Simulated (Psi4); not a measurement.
# HF/3-21G run of C4H8 (cis-2-butene)

What is the vertical ionisation energy of C4H8 (cis-2-butene) at HF/3-21G? 

The calculation is run with Psi4 1.11.

2 further runs of the same task are left out: 2 set aside as unsound or not needed. Runs told in other sessions of the task aren't counted.

**Experimental background.**

From NIST CCCBDB, for the gas: dipole moment 0.26 D.

The results are compared with them further down.

## 1. The structure to begin with

C4H8: 12 atoms, total charge 0, spin state singlet. As SMILES, `C/C=C\C`. The shape is that of a PBE0-D4/def2-TZVP optimisation.

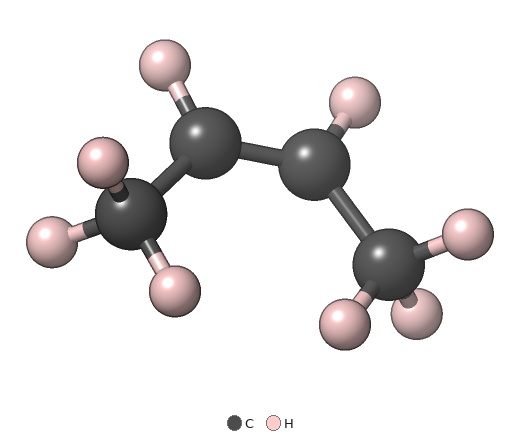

The structure, seen from a chosen angle (carbon dark grey, hydrogen pink).

## 2. Energy and forces at HF/3-21G

The input, c4h8.dat:

```
memory 2.2 GB

molecule molecule1 {
  C
  C 1 r2
  C 2 r3 1 a3
  C 3 r4 2 a4 1 d4
  H 1 r5 2 a5 3 d5
  H 1 r6 5 a6 2 d6
  H 1 r7 6 a7 5 d7
  H 2 r8 3 a8 4 d8
  H 3 r9 2 a9 8 d9
  H 4 r10 3 a10 9 d10
  H 4 r11 10 a11 3 d11
  H 4 r12 11 a12 10 d12

  r2 = 1.491
  r3 = 1.330213
  a3 = 127.60258
  r4 = 1.490997
  a4 = 127.60539
  d4 = -0.00738
  r5 = 1.094813
  a5 = 110.72591
  d5 = 120.93134
  r6 = 1.094802
  a6 = 106.49782
  d6 = -120.44337
  r7 = 1.089991
  a7 = 107.84562
  d7 = 115.54079
  r8 = 1.08789
  a8 = 117.15469
  d8 = 179.97503
  r9 = 1.087896
  a9 = 117.15483
  d9 = 0.01512
  r10 = 1.094844
  a10 = 110.72179
  d10 = 58.95543
  r11 = 1.090038
  a11 = 107.84637
  d11 = -124.01366
  r12 = 1.094829
  a12 = 107.8486
  d12 = 114.65285
  symmetry c1
}

set basis 3-21G
set puream true
set e_convergence 1e-09
set d_convergence 1e-08
set scf_type pk

E, wfn = gradient("hf", return_wfn=True)
oeprop(wfn, "WIBERG_LOWDIN_INDICES", "QUADRUPOLE", "DIPOLE")
```

On the command line:

```console
$ psi4 -i c4h8.dat -o c4h8.out -n 1
```

c4h8.out (excerpt; [...] marks lines left out):

```text
[...]
  Running in c1 symmetry.
[...]
  Nuclear repulsion =  117.996742388638680
[...]
  Multiplicity = 1
[...]
  Nalpha       = 16
  Nbeta        = 16
[...]
    Number of basis functions: 52
[...]
   @RHF iter   1:  -155.17106818431404   -7.88353e-01   6.23341e-03 ADIIS/DIIS
[...]
   @RHF iter   9:  -155.24292318759697   -9.91918e-12   7.27006e-09 DIIS
[...]
    Orbital Energies [Eh]
    ---------------------
    Doubly Occupied:
       1A    -11.166241     2A    -11.166161     3A    -11.158385
       4A    -11.158261     5A     -1.079609     6A     -0.979754
       7A     -0.895970     8A     -0.717431     9A     -0.656936
      10A     -0.572937    11A     -0.572499    12A     -0.550424
      13A     -0.533083    14A     -0.508864    15A     -0.467053
      16A     -0.340359
[...]
  @RHF Final Energy:  -155.24292318759697
   => Energetics <=
    Nuclear Repulsion Energy =            117.9967423886386797
    One-Electron Energy =                -441.4313923213128419
    Two-Electron Energy =                 168.1917267450772044
    Total Energy =                       -155.2429231875969720
[...]
  -Total Gradient:
     Atom            X                  Y                   Z
    ------   -----------------  -----------------  -----------------
       1       -0.000017888030    -0.000855771797     0.016902221375
       2        0.000009814263     0.004272659992    -0.021998640661
       3        0.000052052855    -0.022363033001    -0.001499705710
       4       -0.000005892095     0.016573940981     0.003507451058
       5       -0.003863157455     0.002983917153    -0.002339354453
       6        0.003851028717     0.003003365143    -0.002336849217
       7        0.000016610706    -0.006195654843    -0.002484909781
       8       -0.000004764817     0.006930866274     0.004452699805
       9       -0.000029712289     0.002532538138     0.007841386676
      10       -0.003880585914    -0.003030799081     0.002304459205
      11        0.000002816042    -0.000822276864    -0.006657213249
      12        0.003869678017    -0.003029752095     0.002308454952
[...]
 Multipole Moments:
 ------------------------------------------------------------------------------------
     Multipole            Electronic (a.u.)      Nuclear  (a.u.)        Total (a.u.)
 ------------------------------------------------------------------------------------
 L = 1.  Multiply by 2.5417464519 to convert [e a0] to [Debye]
 Dipole X            :          0.0006983           -0.0010805           -0.0003822
 Dipole Y            :          1.0683779           -1.1084083           -0.0400305
 Dipole Z            :          1.3870679           -1.4390428           -0.0519749
 Magnitude           :                                                    0.0656046
 L = 2.  Multiply by 1.3450342976 to convert [e a0^2] to [Debye ang]
 Quadrupole XX       :        -32.3605780           10.9920135          -21.3685645
 Quadrupole XY       :         -0.0068606            0.0064413           -0.0004193
[...]
```

Wall time 3.3 s (1 thread of Intel Xeon Platinum 8259CL at 2.50GHz (Skylake/Cascade Lake), shared host); peak memory 0.19 GiB.

## 3. The doublet cation at the same level

The input, c4h8.xyz:

```xyz
12
C4H8
C     -1.021990     1.259800    -0.102080
C     -0.674530     0.097590     0.764880
C      0.275700    -0.810920     0.562050
C      1.227960    -0.891580    -0.582400
H     -2.064420     1.199680    -0.431230
H     -0.924520     2.199130     0.451770
H     -0.394570     1.329310    -0.990670
H     -1.277230    -0.006670     1.664540
H      0.382190    -1.593540     1.310170
H      1.119850    -1.844880    -1.109860
H      1.088360    -0.090460    -1.308280
H      2.263210    -0.847470    -0.228900
```

The input, calc.py:

```python
import psi4

psi4.set_memory(2200000000)
psi4.set_num_threads(1)
psi4.set_output_file('c4h8.out', False)

with open('c4h8.xyz') as f:
    atoms = ''.join(f.readlines()[2:])
m = psi4.geometry('1 2\n' + atoms + 'symmetry c1')

psi4.set_options({
    'basis': '3-21G',
    'reference': 'uhf',
    'puream': True,
    'e_convergence': 1e-09,
    'd_convergence': 1e-08,
    'scf_type': 'pk',
    'maxiter': 100,
})

energy_value, wavefunction = psi4.gradient('hf', molecule=m, return_wfn=True)
print('gradient / Eh bohr^-1')
print(energy_value.np.round(6))
print(f'energy = {wavefunction.energy():.10f} Eh')
```

On the command line:

```console
$ python calc.py
```

c4h8.out (excerpt; [...] marks lines left out):

```text
[...]
  Running in c1 symmetry.
[...]
  Nuclear repulsion =  117.996749127981772
[...]
  Multiplicity = 2
[...]
  Nalpha       = 16
  Nbeta        = 15
[...]
    Number of basis functions: 52
[...]
   @UHF iter   1:  -154.88377247872467   -5.01057e-01   5.04353e-03 ADIIS/DIIS
[...]
   @UHF iter  13:  -154.94781976084269   -1.42109e-12   5.17360e-09 DIIS
[...]
   @S^2 Observed:                7.547540468E-01
[...]
  @UHF Final Energy:  -154.94781976084269
   => Energetics <=
    Nuclear Repulsion Energy =            117.9967491279817722
    One-Electron Energy =                -433.3227025349456198
    Two-Electron Energy =                 160.3781336461211424
    Total Energy =                       -154.9478197608426910
  UHF NO Occupations:
  HONO-2 :   14  A 1.9994453
  HONO-1 :   15  A 1.9993714
  HONO-0 :   16  A 1.0000000
  LUNO+0 :   17  A 0.0006286
  LUNO+1 :   18  A 0.0005547
[...]
  -Total Gradient:
     Atom            X                  Y                   Z
    ------   -----------------  -----------------  -----------------
       1       -0.008747741034    -0.000959756593     0.012269195223
       2        0.072643405695    -0.066293565547    -0.019048088612
       3       -0.070304288405     0.070439208810     0.011482465680
       4        0.001947255430    -0.011135525468     0.010042222577
       5       -0.002775155821     0.001678065732    -0.005136069916
       6        0.001700368158     0.005601911246    -0.001666970146
       7        0.005064503189     0.000077992301    -0.006601568922
       8       -0.003868815265    -0.001328646569     0.006513166097
       9        0.000190792029    -0.005236432607     0.005633724875
      10        0.000564142750    -0.001556902056    -0.005864303397
      11       -0.001488164848     0.006333461929    -0.005240255834
      12        0.005073698122     0.002380188823    -0.002383517626
[...]
```

The script printed:

```text
gradient / Eh bohr^-1
[[-8.7480e-03 -9.6000e-04  1.2269e-02]
 [ 7.2643e-02 -6.6294e-02 -1.9048e-02]
 [-7.0304e-02  7.0439e-02  1.1482e-02]
 [ 1.9470e-03 -1.1136e-02  1.0042e-02]
 [-2.7750e-03  1.6780e-03 -5.1360e-03]
 [ 1.7000e-03  5.6020e-03 -1.6670e-03]
 [ 5.0650e-03  7.8000e-05 -6.6020e-03]
 [-3.8690e-03 -1.3290e-03  6.5130e-03]
 [ 1.9100e-04 -5.2360e-03  5.6340e-03]
 [ 5.6400e-04 -1.5570e-03 -5.8640e-03]
 [-1.4880e-03  6.3330e-03 -5.2400e-03]
 [ 5.0740e-03  2.3800e-03 -2.3840e-03]]
energy = -154.9478197608 Eh
```

It took 3.3 s on 1 thread of Intel Xeon Platinum 8259CL at 2.50GHz (Skylake/Cascade Lake), shared host; peak memory 0.19 GiB.

## 4. What came out

Level: HF/3-21G.

```
                                          quantity          value
                        singlet C4H8: total energy  -155.24292 Eh
                       singlet C4H8: dipole moment         0.17 D
                         singlet C4H8: HOMO energy       -9.26 eV
                         singlet C4H8: LUMO energy        5.39 eV
                       singlet C4H8: HOMO–LUMO gap       14.65 eV
            singlet C4H8: largest force on an atom     1.153 eV/Å
                      doublet cation: total energy  -154.94782 Eh
doublet cation: HOMO energy (highest over α and β)      -17.68 eV
 doublet cation: LUMO energy (lowest over α and β)       -6.80 eV
                              doublet cation: ⟨S²⟩          0.755
          doublet cation: largest force on an atom     5.152 eV/Å
vertical ionisation energy (to the doublet cation)       8.030 eV
```

What this shows: Removing an electron at fixed nuclei costs 8.03 eV (775 kJ/mol). The largest force (singlet C4H8) is 1.15 eV/Å: the shape isn't a stationary point for this species at this level. The negative HOMO energy of the first species, 9.26 eV, lies 1.23 eV above that difference. At HF/3-21G: The measured dipole moment is 0.26 D (NIST CCCBDB); the computed value is 0.09 D (36 %) too low.
